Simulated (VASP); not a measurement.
# Bands of SrB₆ along high-symmetry lines, by element

SrB₆ (space group Pm3̄m, No. 221); a = 4.149 Å. A PBEsol calculation by VASP (7 × 7 × 7 k-points). The size of the dots shows how much of each state lies on each element, as shares of the weight projected on atoms.

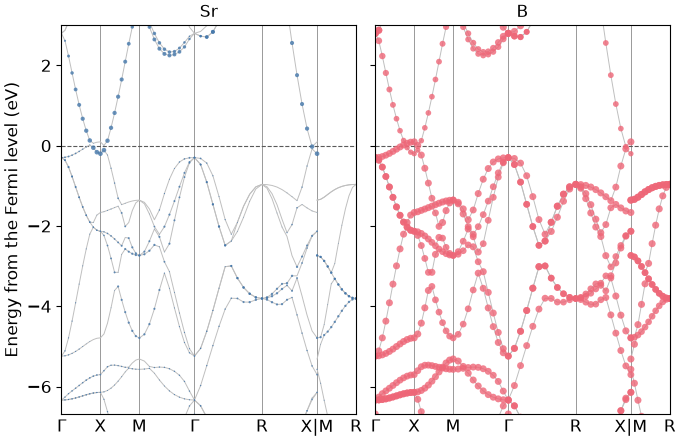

Within 0.3 eV of the Fermi level the states on these lines have 86 % of their weight on B and 14 % on Sr.

Measured cost: 10 s on 4 MPI ranks of Intel Xeon 6975P-C (Granite Rapids), shared host (VASP, SCF and bands, PBEsol+D3(BJ), SrB6, 7 atoms, k-mesh 7×7×7, cutoff 420 eV).
